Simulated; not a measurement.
# Single-point calculation of TaSb2

TaSb2 (C2/m, 6 atoms in the cell), computed with DFT PBEsol, scalar-relativistic, plane waves, PAW, no spin polarisation.

The structure derives from a Materials Project entry. Figures and captions count atoms from 1; the log counts them from 0 in places.

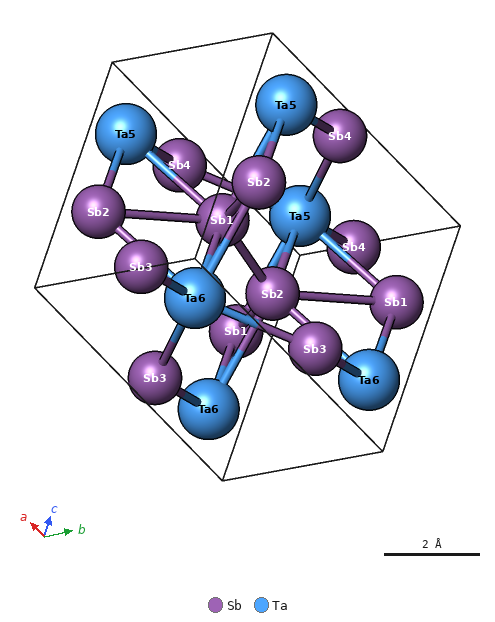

Fig. 1: The input geometry (ball-and-stick view of the cell 2 times as large as that of the calculation, set on its symmetry axes, seen at an oblique angle; atoms are numbered from 1 in the order of the input). Near neighbours in the crystal (not all of them lie inside the picture): Sb has 3 Sb at 2.79 to 3.06 Å and 3 Ta at 2.86 to 2.91 Å; Sb has 5 Ta at 2.92 to 2.99 Å; Ta has 8 Sb at 2.86 to 2.99 Å and 1 Ta at 3.11 Å.

### Summary

- outcome: converged
- space group (tolerance 0.01 Å): C2/m (12)
- electrons treated: 86
- free energy: −45246.5080 eV
- Fermi energy: 14.094 eV
- gap on the k-point mesh: none (metallic)
- pressure: −3.05 GPa
- largest force (length of the vector): 0.118 eV/Å
- hardware: 4 threads of Arm Neoverse V1, 24 GiB of memory available, shared host
- wall time: 5.4 s (CPU time 21 s)
- peak memory: 0.65 GiB

### Notes

Spin–orbit coupling is left out, which matters for Ta.

### The input
```yaml
crystal:
  lattice:
    - [5.1376696653, -1.8488785863, 0.0]
    - [5.1376696653, 1.8488785863, 0.0]
    - [-4.2456934498, 0.0, 7.1993286104]
  atoms:
    - { symbol: Sb, position: [0.14828423, 0.14828423, 0.53529996] }
    - { symbol: Sb, position: [0.85171577, 0.85171577, 0.46470004] }
    - { symbol: Sb, position: [0.40461722, 0.40461722, 0.11031141] }
    - { symbol: Sb, position: [0.59538278, 0.59538278, 0.88968859] }
    - { symbol: Ta, position: [0.84885688, 0.84885688, 0.81100998] }
    - { symbol: Ta, position: [0.15114312, 0.15114312, 0.18899002] }
basis:
  ecutwfc: 420
kpoints:
  mp_grid: { grid: [6, 6, 4] }
hamiltonian:
  xc: pbesol
scf:
  occupations: { method: gaussian, width: 0.1 }
output:
  forces: true
  stress: true
  eigenvalues: true
```

Launched with:
```bash
dft run input.yaml --threads 4 --pin off --max-ram 10240MiB --backend cpu --events-out ev --progress --plain --runs-dir out
```

### The program's output
```
Engine: dft, aarch64-unknown-linux-gnu
Pseudopotentials: kind: paw
Pseudopotential: Sb, paw, valence charge 15, recommended cutoff 420 eV (normal), Sb.paw
Pseudopotential: Ta, paw, valence charge 13, recommended cutoff 420 eV (normal), Ta.paw
Functional definition: PBEsol
  exchange = pbesol_x
  correlation = pbesol_c
Crystal: 6 atoms, lattice volume = 136.772 Å³
Basis set: ecut = 420 eV, 2653 PW (Γ), exchange–correlation on 80×80×120 points (8 copies of the dense FFT grid, shifted against one another)
Bands: 52, of which v1, the nominal top of the filled ones, is band 43 counted from 1 (42 counted from 0)
Symmetry: 4 space group operations
Space group: C2/m (ITA 12), of the structure as read, at distance tolerance 5.2e-5 Å
k-points: 47 of 144
Non-local potential: Sb, projectors of the file, l = 0: 2, l = 1: 2, l = 2: 2, l = 3: 2
Non-local potential: Ta, projectors of the file, l = 0: 3, l = 1: 2, l = 2: 2, l = 3: 1
PAW form: soft (Blöchl's): semilocal exchange-correlation on the pseudo side does not see the compensation charge
PAW frozen core: Sb, regenerated for the run's functional, and the local potential with it (the file was generated under x = pbe(κ = 0.804, μ = 0.2195149727645171), c = pbe(β = 0.06672455060314922))
PAW frozen core: Ta, regenerated for the run's functional, and the local potential with it (the file was generated under x = pbe(κ = 0.804, μ = 0.2195149727645171), c = pbe(β = 0.06672455060314922))
PAW one-centre angular grid: Sb, 590 points (default); XC on 64 Gauss nodes
PAW one-centre angular grid: Ta, 590 points (default); XC on 64 Gauss nodes
Initial density: superposition of atomic densities (neutral atoms: chi_scale 0, normalization atom), corrected by the library's trained network
Initial wavefunctions: pseudopotential atomic-orbital guess
Functional: x = pbesol(κ = 0.804, μ = 0.12345679012345678), c = pbesol(β = 0.046)
SCF iter   1: F=—  HF=-45246.512332 eV  |F-HF|=—  |Δ(HF+E_count)|=         —  Δρ=5.08e-3  dr2=2.48e-2  ethr=1.77e-3  ⟨swp⟩=6.7  Hψ=10448  notcnv=0
preconditioner: auto → Kerker (q_TF=auto, 2.525 Å⁻¹)  [metal: Δε(μ)=0.033 eV  Ē_g=7.058 eV  σ=0.100 eV  W_gap=0.18  n_scr=38 (ndim 8)  ℏωp=17.4 eV  f_vac=0.000  D(μ)=1.08/eV (n_scr^D=2)]
SCF iter   2: F=—  HF=-45246.509132 eV  |F-HF|=—  |Δ(HF+E_count)|=   3.20e-3  Δρ=2.79e-3  dr2=8.27e-3  ethr=2.88e-5  ⟨swp⟩=2.3  Hψ=4731  notcnv=0
SCF iter   3: F=—  HF=-45246.508105 eV  |F-HF|=—  |Δ(HF+E_count)|=   1.03e-3  Δρ=3.77e-4  dr2=3.00e-4  ethr=9.61e-6  ⟨swp⟩=2.3  Hψ=3295  notcnv=0
SCF iter   4: F=—  HF=-45246.508054 eV  |F-HF|=—  |Δ(HF+E_count)|=   5.15e-5  Δρ=9.82e-5  dr2=2.44e-5  ethr=3.49e-7  ⟨swp⟩=2.0  Hψ=2997  notcnv=0
SCF iter   5: F=—  HF=-45246.508017 eV  |F-HF|=—  |Δ(HF+E_count)|=   3.65e-5  Δρ=2.86e-5  dr2=2.66e-6  ethr=2.84e-8  ⟨swp⟩=2.0  Hψ=2960  notcnv=0
SCF iter   6: F=—  HF=-45246.508017 eV  |F-HF|=—  |Δ(HF+E_count)|=   4.76e-7  Δρ=1.14e-5  dr2=4.53e-7  ethr=3.09e-9  ⟨swp⟩=2.0  Hψ=3482  notcnv=0
SCF iter   7: F=-45246.508017 eV  HF=-45246.508017 eV  |F-HF|=2.70e-8  |Δ(HF+E_count)|=   8.49e-8  Δρ=3.07e-6  dr2=4.02e-8  ethr=1.16e-10  ⟨swp⟩=9.9  Hψ=9925  notcnv=0
SCF 1 converged in 7 iterations: F = -45246.508017 eV  dr2 = 4.02e-8
  greatest PAW one-centre occupation: 1.000 electrons in one spin orbital (limit 2), on the Ta atom at site 5 (counted from 0), in its partial waves of l = 0
SCF converged after 7 iterations
Free energy (F): -45246.508017 eV
Harris-Foulkes:  -45246.508017 eV  (|F-HF|=2.70e-8)
Internal energy: -45246.502631 eV  (E = F + TS)
E sigma→0 (E₀):  -45246.505324 eV
Entropy (-TS):   -0.005385 eV (-0.898 meV/atom)
Fermi energy:    14.094011 eV
--- Per-component energies (eV) ---
  E_band       = -762.943145
  E_kinetic    = 1567.036132
  E_local      = -6933.029203  (includes V_loc(G=0)·N_el)
  E_nonlocal   = 1496.036433
  E_hartree    = 3061.715648
  E_xc         = -986.158765
  E_vxc        = -797.462179  (∫ρ·V_xc dr)
  E_paw        = -34550.519362  (= ΣΔE_a)
  E_vpaw       = -2218.957932  (= ΣTr[D̂ρ^β])
  E_aug_tail   = 0.000272  (compensation charges beyond the density's cutoff)
  E_ewald      = -8903.338507
  E_core_change = 1.754721  (= ΣΔE_core)
  E_smearing   = -0.005385  (= −TS)
  E_closure    = 0.000000  (closes the sum)
  Σ components = -45246.508017   (vs F -45246.508017, Δ=0.00e0)
--- Forces (eV/Å), atoms counted from 1 ---
  atom   1  Sb     0.11423278    -0.00000000    -0.02982590
  atom   2  Sb    -0.11423278     0.00000000     0.02982590
  atom   3  Sb     0.01940311     0.00000000     0.06590460
  atom   4  Sb    -0.01940311    -0.00000000    -0.06590460
  atom   5  Ta     0.09105071    -0.00000000     0.03698013
  atom   6  Ta    -0.09105071     0.00000000    -0.03698013
  max |Σ_I F_I| component: 1.39e-17 eV/Å
--- Stress (GPa, compression-positive) ---
       -2.471573       0.000000       0.079793
        0.000000      -3.562413       0.000000
        0.079793       0.000000      -3.102485
  P = ⅓ Tr σ = -3.0455 GPa (-30.455 kbar)
--- Band table (eV; the first three rows and the last of 47) ---
  k-point 0: bands = ["-54.0259", "-54.0173", "-20.5797", "-20.5582", "-20.5565", "-20.5355", "-20.5352", "-20.3907", "-14.8794", "-14.7989", "-14.7758", "-14.7541", "-14.7152", "-14.6882", "-14.6808", "-14.6750", "-14.6703", "-14.6293", "-14.5982", "-14.5858", "-14.5756", "-14.5665", "-14.5526", "-14.5447", "-14.5435", "-14.5430", "-14.5323", "-14.4989", "1.4393", "3.4603", "5.1037", "6.5340", "8.4388", "9.0099", "9.9144", "11.3511", "12.2985", "12.3191", "12.3586", "12.5825", "13.1685", "13.1864", "13.6226", "14.7349", "15.4330", "16.1535", "16.4428", "16.8279", "17.1374", "17.4338", "18.0036", "18.1597"]
  k-point 1: bands = ["-54.0259", "-54.0173", "-20.5795", "-20.5579", "-20.5563", "-20.5358", "-20.5357", "-20.3909", "-14.8794", "-14.7990", "-14.7757", "-14.7539", "-14.7152", "-14.6882", "-14.6809", "-14.6743", "-14.6702", "-14.6291", "-14.5990", "-14.5861", "-14.5755", "-14.5665", "-14.5524", "-14.5452", "-14.5438", "-14.5429", "-14.5321", "-14.4989", "1.6141", "2.9763", "5.3849", "6.6004", "8.6398", "9.2295", "9.8020", "11.5899", "11.6581", "12.1274", "12.4894", "12.5363", "13.0737", "13.2527", "13.4374", "14.8516", "15.5969", "15.6543", "16.3203", "16.9050", "17.0521", "17.4643", "18.1558", "18.3624"]
  k-point 2: bands = ["-54.0259", "-54.0173", "-20.5792", "-20.5576", "-20.5561", "-20.5361", "-20.5360", "-20.3910", "-14.8794", "-14.7991", "-14.7756", "-14.7537", "-14.7152", "-14.6882", "-14.6809", "-14.6736", "-14.6701", "-14.6289", "-14.5998", "-14.5865", "-14.5755", "-14.5665", "-14.5523", "-14.5456", "-14.5439", "-14.5429", "-14.5319", "-14.4990", "1.9600", "2.4079", "5.5589", "6.6558", "9.1063", "9.2766", "10.0741", "10.4565", "12.1383", "12.2253", "12.2912", "12.3881", "12.8822", "13.2059", "13.8209", "14.2370", "15.7369", "15.9608", "16.0058", "16.9643", "16.9649", "17.3840", "17.9985", "18.5785"]
  k-point 46: bands = ["-54.0259", "-54.0173", "-20.5803", "-20.5603", "-20.5558", "-20.5365", "-20.5351", "-20.3909", "-14.9084", "-14.8652", "-14.7678", "-14.7193", "-14.6967", "-14.6833", "-14.6707", "-14.6642", "-14.6447", "-14.6419", "-14.6047", "-14.5931", "-14.5695", "-14.5606", "-14.5534", "-14.5524", "-14.5518", "-14.5363", "-14.5180", "-14.5053", "2.7627", "3.1361", "4.5224", "4.6112", "8.0963", "8.6183", "11.8381", "12.2350", "12.3538", "12.3544", "12.7055", "13.0692", "13.6191", "13.6279", "14.1203", "14.4477", "15.0796", "15.6825", "15.7452", "16.8485", "17.0717", "17.0802", "17.9366", "18.3230"]
```

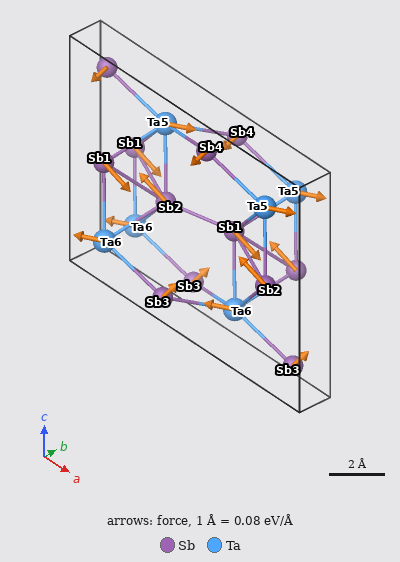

Fig. 2: Forces on the atoms as orange arrows (ball-and-stick view of the cell 2 times as large as that of the calculation, set on its symmetry axes, seen slightly off an axis; atoms are numbered from 1 in the order of the input). The largest act on Sb1, Sb2 (0.12 eV/Å); Ta5, Ta6 (0.10 eV/Å); Sb3, Sb4 (0.07 eV/Å). The geometry is not a stationary point of this energy.

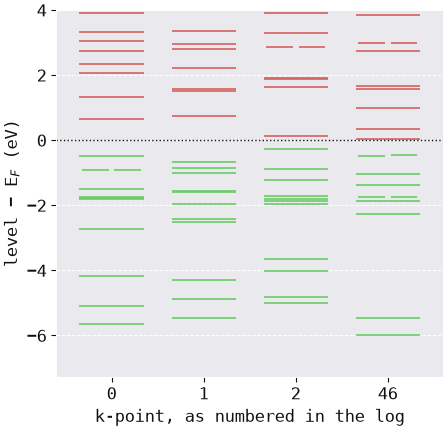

Fig. 3: Kohn–Sham levels near the Fermi level (dotted) at the few k-points that the log prints; levels within 0.02 eV of each other stand side by side. The system is metallic on the full mesh.
